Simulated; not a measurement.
**Geometry relaxation, with input and output: TiSi (part 1 of 2)**

System: TiSi (2 atoms in the cell).
Method: DFT PBEsol, scalar-relativistic, plane waves, PAW, no spin polarisation.

The structure derives from a Materials Project entry. It belongs to a series of runs on one base structure; here: relaxed kmesh: [12, 16, 16] Gamma-centred. Figures and captions count atoms from 1; the log counts them from 0 in places.

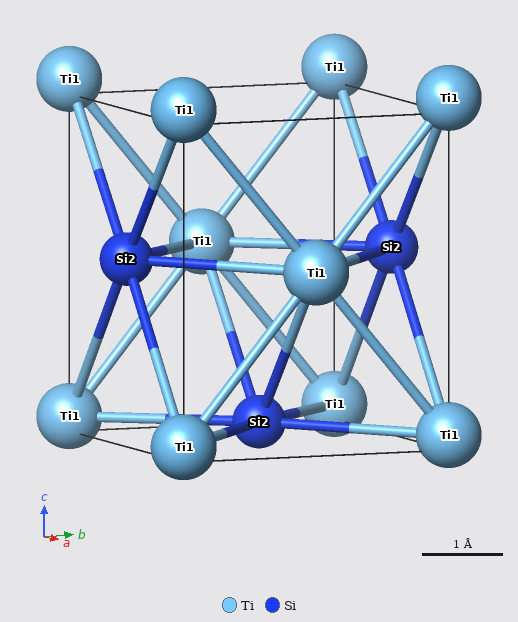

**Figure 1.** The starting structure (ball-and-stick view of the cell 2 times as large as that of the calculation, set on its symmetry axes, seen slightly off an axis; atoms are numbered from 1 in the order of the input). An atom can appear more than once, as a periodic image.

**Results in brief**

| quantity | value |
| --- | --- |
| outcome | converged |
| space group (tolerance 0.01 Å) | Amm2 (38) → Cmmm (65) |
| electrons treated | 16 |
| free energy | −3096.6366 eV |
| Fermi energy | 13.862 eV |
| gap on the k-point mesh | none (metallic) |
| pressure | −0.02 GPa |
| final volume | 28.26 Å³ |
| largest force (length of the vector) at the end | under 0.001 eV/Å |
| final cell | a = 3.793 Å, b = 2.742 Å, c = 2.742 Å, α = 82.22°, β = 90.00°, γ = 90.00° |
| hardware | 1 thread of Arm Neoverse V1, 24 GiB of memory available, shared host |
| wall time | 2.1 min |
| peak memory | 0.54 GiB |

**The input**
```yaml
crystal:
  lattice:
    - [3.798949, 0.0, 0.0]
    - [0.0, 1.806697, 2.139481]
    - [0.0, -1.806697, 2.139481]
  atoms:
    - { symbol: Ti, position: [0.0, 0.044836, 0.044836] }
    - { symbol: Si, position: [0.5, 0.556664, 0.556664] }
basis:
  ecutwfc: 420
kpoints:
  mp_grid: { grid: [12, 16, 16] }
hamiltonian:
  xc: pbesol
scf:
  occupations: { method: gaussian, width: 0.1 }
output:
  forces: true
  stress: true
  eigenvalues: true
relax:
  adjacent_minimum: "off"
  f_tol: 0.01
  max_steps: 60
  cell: { stress_tol: 0.05 }
```

Run as:
```bash
dft run input.yaml --threads 1 --pin off --max-ram 2560MiB --backend cpu --events-out ev --progress --plain --runs-dir out
```

**Log**
```
Engine: dft, aarch64-unknown-linux-gnu
Pseudopotentials: kind: paw
Pseudopotential: Ti, paw, valence charge 12, recommended cutoff 420 eV (normal), Ti.paw
Pseudopotential: Si, paw, valence charge 4, recommended cutoff 420 eV (normal), Si.paw
Functional definition: PBEsol
  exchange = pbesol_x
  correlation = pbesol_c
Crystal: 2 atoms, lattice volume = 29.369 Å³
Basis set: ecut = 420 eV, 573 PW (Γ), exchange–correlation on 54×40×40 points (8 copies of the dense FFT grid, shifted against one another)
Bands: 12, of which v1, the nominal top of the filled ones, is band 8 counted from 1 (7 counted from 0)
Symmetry: 4 space group operations
Space group: Amm2 (ITA 38), of the structure as read, at distance tolerance 3.1e-5 Å
k-points: 511 of 3072 (time reversal used)
Non-local potential: Ti, projectors of the file, l = 0: 3, l = 1: 2, l = 2: 3, l = 3: 1
Non-local potential: Si, projectors of the file, l = 0: 2, l = 1: 2, l = 2: 2
PAW form: soft (Blöchl's): semilocal exchange-correlation on the pseudo side does not see the compensation charge
PAW frozen core: Ti, regenerated for the run's functional, and the local potential with it (the file was generated under x = pbe(κ = 0.804, μ = 0.2195149727645171), c = pbe(β = 0.06672455060314922))
PAW frozen core: Si, regenerated for the run's functional, and the local potential with it (the file was generated under x = pbe(κ = 0.804, μ = 0.2195149727645171), c = pbe(β = 0.06672455060314922))
PAW one-centre angular grid: Ti, 590 points (default); XC on 64 Gauss nodes
PAW one-centre angular grid: Si, 110 points (default); XC on 64 Gauss nodes
Initial density: superposition of atomic densities (neutral atoms: chi_scale 0, normalization atom), corrected by the library's trained network
Initial wavefunctions: pseudopotential atomic-orbital guess
Functional: x = pbesol(κ = 0.804, μ = 0.12345679012345678), c = pbesol(β = 0.046)
SCF iter   1: F=—  HF=-3096.618490 eV  |F-HF|=—  |Δ(HF+E_count)|=         —  Δρ=6.68e-3  dr2=9.78e-3  ethr=1.77e-3  ⟨swp⟩=5.0  Hψ=32703  notcnv=0
preconditioner: auto → none  [metal: Δε(μ)=0.009 eV  Ē_g=6.195 eV  σ=0.100 eV  W_gap=0.05  n_scr=6 (ndim 8)  ℏωp=19.4 eV  f_vac=0.000  D(μ)=1.31/eV (n_scr^D=14)  sad-step TF]
SCF iter   2: F=—  HF=-3096.616122 eV  |F-HF|=—  |Δ(HF+E_count)|=   2.37e-3  Δρ=3.27e-3  dr2=2.42e-3  ethr=6.11e-5  ⟨swp⟩=2.0  Hψ=11316  notcnv=0
SCF iter   3: F=—  HF=-3096.615575 eV  |F-HF|=—  |Δ(HF+E_count)|=   5.47e-4  Δρ=2.36e-4  dr2=1.56e-5  ethr=1.51e-5  ⟨swp⟩=2.9  Hψ=10184  notcnv=0
SCF iter   4: F=—  HF=-3096.615527 eV  |F-HF|=—  |Δ(HF+E_count)|=   4.79e-5  Δρ=8.94e-5  dr2=4.53e-6  ethr=9.77e-8  ⟨swp⟩=2.0  Hψ=8314  notcnv=0
iter 5 did not close the SCF: its close was put off for the readings that it lacked (scf_convergence_deferred on its scf_iter line)
SCF iter   5: F=-3096.615525 eV  HF=-3096.615525 eV  |F-HF|=1.43e-8  |Δ(HF+E_count)|=   1.41e-6  Δρ=1.48e-5  dr2=2.60e-8  ethr=2.83e-8  ⟨swp⟩=2.0  Hψ=8024  notcnv=0
SCF iter   6: F=-3096.615525 eV  HF=-3096.615525 eV  |F-HF|=4.61e-9  |Δ(HF+E_count)|=   2.11e-8  Δρ=3.91e-6  dr2=5.22e-9  ethr=1.62e-10  ⟨swp⟩=1.9  Hψ=19293  notcnv=0
the search or the solves at the SCF's close seem to have found levels that the self-consistency loop had missed (the run counts 1). By its estimate they hold under 1e-12 electrons; where the run keeps them, the occupations were computed again with them
SCF 1 converged in 6 iterations: F = -3096.615525 eV  dr2 = 5.22e-9
  greatest PAW one-centre occupation: 0.999 electrons in one spin orbital (limit 2), on the Ti atom at site 0 (counted from 0), in its partial waves of l = 0
relax step   1: F+E_penalty+E_count = -3096.61552540 eV  Δ(F+E_penalty+E_count) = +0.000e0 eV  max|allowed force component| = 3.621e-2 eV/Å  Δτ_max = 0.0000 Å  P = -4.457 GPa  Ω = 29.369 Å³  (6 SCF iters, dr2 threshold 1.00e-7 eV, accepted)
Crystal: 2 atoms, lattice volume = 28.112 Å³
Basis set: ecut = 420 eV, 559 PW (Γ), exchange–correlation on 54×40×40 points (8 copies of the dense FFT grid, shifted against one another)
Initial density: handed on by an earlier stage of this run
Initial wavefunctions: those handed on with the density
iter 1 solved again at ethr=3.57e-5 eV; its pass at ethr=3.10e-3 eV (dr2=5.71e-3 eV) is discarded
SCF iter   1: F=—  HF=-3096.635632 eV  |F-HF|=—  |Δ(HF+E_count)|=         —  Δρ=3.47e-3  dr2=5.72e-3  ethr=3.57e-5  ⟨swp⟩=1.0  Hψ=43944  notcnv=0
preconditioner: auto → none  [metal: Δε(μ)=0.001 eV  Ē_g=6.382 eV  σ=0.100 eV  W_gap=0.01  n_scr=6 (ndim 8)  ℏωp=19.8 eV  f_vac=0.000  D(μ)=1.12/eV (n_scr^D=6)]
SCF iter   2: F=—  HF=-3096.634301 eV  |F-HF|=—  |Δ(HF+E_count)|=   1.33e-3  Δρ=1.14e-3  dr2=2.18e-4  ethr=3.57e-5  ⟨swp⟩=2.2  Hψ=7782  notcnv=0
SCF iter   3: F=—  HF=-3096.634300 eV  |F-HF|=—  |Δ(HF+E_count)|=   7.91e-7  Δρ=3.65e-4  dr2=1.52e-5  ethr=1.36e-6  ⟨swp⟩=2.1  Hψ=7743  notcnv=0
SCF iter   4: F=—  HF=-3096.634268 eV  |F-HF|=—  |Δ(HF+E_count)|=   3.18e-5  Δρ=4.30e-5  dr2=2.11e-7  ethr=9.52e-8  ⟨swp⟩=2.5  Hψ=8063  notcnv=0
iter 5 did not close the SCF: its close was put off for the readings that it lacked (scf_convergence_deferred on its scf_iter line)
SCF iter   5: F=-3096.634269 eV  HF=-3096.634269 eV  |F-HF|=6.36e-10  |Δ(HF+E_count)|=   1.95e-7  Δρ=4.67e-6  dr2=2.66e-9  ethr=1.32e-9  ⟨swp⟩=2.7  Hψ=9677  notcnv=0
SCF iter   6: F=-3096.634269 eV  HF=-3096.634269 eV  |F-HF|=8.41e-11  |Δ(HF+E_count)|=  2.15e-10  Δρ=7.39e-7  dr2=1.12e-10  ethr=1.66e-11  ⟨swp⟩=1.0  Hψ=18442  notcnv=0
the search or the solves at the SCF's close seem to have found levels that the self-consistency loop had missed (the run counts 3). By its estimate they hold under 1e-12 electrons; where the run keeps them, the occupations were computed again with them
SCF 2 converged in 6 iterations: F = -3096.634269 eV  dr2 = 1.12e-10
relax step   2: F+E_penalty+E_count = -3096.63426857 eV  Δ(F+E_penalty+E_count) = -1.874e-2 eV  max|allowed force component| = 3.979e-2 eV/Å  Δτ_max = 0.0082 Å  P = +1.093 GPa  Ω = 28.112 Å³  energy of the carried Pulay correction = +2.028e-4 eV  (6 SCF iters, dr2 threshold 2.00e-7 eV, accepted)
Crystal: 2 atoms, lattice volume = 28.226 Å³
Basis set: ecut = 420 eV, 561 PW (Γ), exchange–correlation on 54×40×40 points (8 copies of the dense FFT grid, shifted against one another)
iter 1 solved again at ethr=9.63e-7 eV; its pass at ethr=3.10e-3 eV (dr2=1.54e-4 eV) is discarded
SCF iter   1: F=—  HF=-3096.636120 eV  |F-HF|=—  |Δ(HF+E_count)|=         —  Δρ=9.28e-4  dr2=1.92e-4  ethr=9.63e-7  ⟨swp⟩=2.1  Hψ=39870  notcnv=0
preconditioner: auto → none  [metal: Δε(μ)=0.009 eV  Ē_g=6.374 eV  σ=0.100 eV  W_gap=0.05  n_scr=6 (ndim 8)  ℏωp=19.8 eV  f_vac=0.000  D(μ)=1.10/eV (n_scr^D=6)]
SCF iter   2: F=—  HF=-3096.636033 eV  |F-HF|=—  |Δ(HF+E_count)|=   8.62e-5  Δρ=3.64e-4  dr2=1.76e-5  ethr=9.63e-7  ⟨swp⟩=2.3  Hψ=8079  notcnv=0
SCF iter   3: F=—  HF=-3096.636031 eV  |F-HF|=—  |Δ(HF+E_count)|=   2.68e-6  Δρ=8.34e-5  dr2=6.84e-7  ethr=1.10e-7  ⟨swp⟩=2.0  Hψ=7987  notcnv=0
iter 4 did not close the SCF: its close was put off for the readings that it lacked (scf_convergence_deferred on its scf_iter line)
SCF iter   4: F=-3096.636031 eV  HF=-3096.636031 eV  |F-HF|=1.27e-9  |Δ(HF+E_count)|=   4.50e-8  Δρ=1.42e-5  dr2=1.89e-8  ethr=4.27e-9  ⟨swp⟩=2.2  Hψ=9160  notcnv=0
iter 5 did not close the SCF: its close was put off for the readings that it lacked (scf_convergence_deferred on its scf_iter line)
SCF iter   5: F=-3096.636031 eV  HF=-3096.636031 eV  |F-HF|=8.82e-11  |Δ(HF+E_count)|=   4.19e-9  Δρ=2.09e-6  dr2=4.15e-10  ethr=1.18e-10  ⟨swp⟩=2.5  Hψ=9654  notcnv=0
SCF iter   6: F=-3096.636031 eV  HF=-3096.636031 eV  |F-HF|=2.27e-12  |Δ(HF+E_count)|=  1.20e-10  Δρ=1.70e-7  dr2=4.63e-12  ethr=2.59e-12  ⟨swp⟩=1.0  Hψ=16814  notcnv=0
SCF 3 converged in 6 iterations: F = -3096.636031 eV  dr2 = 4.63e-12
relax step   3: F+E_penalty+E_count = -3096.63603082 eV  Δ(F+E_penalty+E_count) = -1.762e-3 eV  max|allowed force component| = 2.948e-2 eV/Å  Δτ_max = 0.0044 Å  P = +0.304 GPa  Ω = 28.226 Å³  energy of the carried Pulay correction = +1.841e-4 eV  (6 SCF iters, dr2 threshold 2.00e-7 eV, accepted)
Crystal: 2 atoms, lattice volume = 28.259 Å³
Basis set: ecut = 420 eV, 569 PW (Γ), exchange–correlation on 54×40×40 points (8 copies of the dense FFT grid, shifted against one another)
iter 1 solved again at ethr=3.12e-6 eV; its pass at ethr=3.10e-3 eV (dr2=4.99e-4 eV) is discarded
SCF iter   1: F=—  HF=-3096.636859 eV  |F-HF|=—  |Δ(HF+E_count)|=         —  Δρ=1.75e-3  dr2=5.17e-4  ethr=3.12e-6  ⟨swp⟩=2.0  Hψ=40093  notcnv=0
preconditioner: auto → none  [metal: Δε(μ)=0.007 eV  Ē_g=6.365 eV  σ=0.100 eV  W_gap=0.04  n_scr=6 (ndim 8)  ℏωp=19.8 eV  f_vac=0.000  D(μ)=1.10/eV (n_scr^D=6)]
SCF iter   2: F=—  HF=-3096.636731 eV  |F-HF|=—  |Δ(HF+E_count)|=   1.28e-4  Δρ=7.29e-4  dr2=6.28e-5  ethr=3.12e-6  ⟨swp⟩=2.0  Hψ=7883  notcnv=0
SCF iter   3: F=—  HF=-3096.636684 eV  |F-HF|=—  |Δ(HF+E_count)|=   4.72e-5  Δρ=1.28e-4  dr2=1.20e-6  ethr=3.93e-7  ⟨swp⟩=2.1  Hψ=7686  notcnv=0
iter 4 did not close the SCF: its close was put off for the readings that it lacked (scf_convergence_deferred on its scf_iter line)
SCF iter   4: F=-3096.636684 eV  HF=-3096.636684 eV  |F-HF|=1.99e-8  |Δ(HF+E_count)|=   4.77e-7  Δρ=1.32e-5  dr2=3.48e-8  ethr=7.50e-9  ⟨swp⟩=2.1  Hψ=9256  notcnv=0
iter 5 did not close the SCF: its close was put off for the readings that it lacked (scf_convergence_deferred on its scf_iter line)
SCF iter   5: F=-3096.636684 eV  HF=-3096.636684 eV  |F-HF|=1.33e-10  |Δ(HF+E_count)|=   6.34e-9  Δρ=3.31e-6  dr2=9.90e-10  ethr=2.18e-10  ⟨swp⟩=2.3  Hψ=9028  notcnv=0
SCF iter   6: F=-3096.636684 eV  HF=-3096.636684 eV  |F-HF|=1.18e-11  |Δ(HF+E_count)|=  2.78e-10  Δρ=3.85e-7  dr2=1.97e-11  ethr=6.19e-12  ⟨swp⟩=1.1  Hψ=17558  notcnv=0
the search or the solves at the SCF's close seem to have found levels that the self-consistency loop had missed (the run counts 1). By its estimate they hold under 1e-12 electrons; where the run keeps them, the occupations were computed again with them
SCF 4 converged in 6 iterations: F = -3096.636684 eV  dr2 = 1.97e-11
relax step   4: F+E_penalty+E_count = -3096.63668403 eV  Δ(F+E_penalty+E_count) = -6.532e-4 eV  max|allowed force component| = 1.467e-3 eV/Å  Δτ_max = 0.0121 Å  P = -0.024 GPa  Ω = 28.259 Å³  energy of the carried Pulay correction = +1.786e-4 eV  (6 SCF iters, dr2 threshold 2.00e-7 eV, accepted)
Crystal: 2 atoms, lattice volume = 28.257 Å³
iter 1 solved again at ethr=5.07e-8 eV; its pass at ethr=3.10e-3 eV (dr2=8.12e-6 eV) is discarded
```
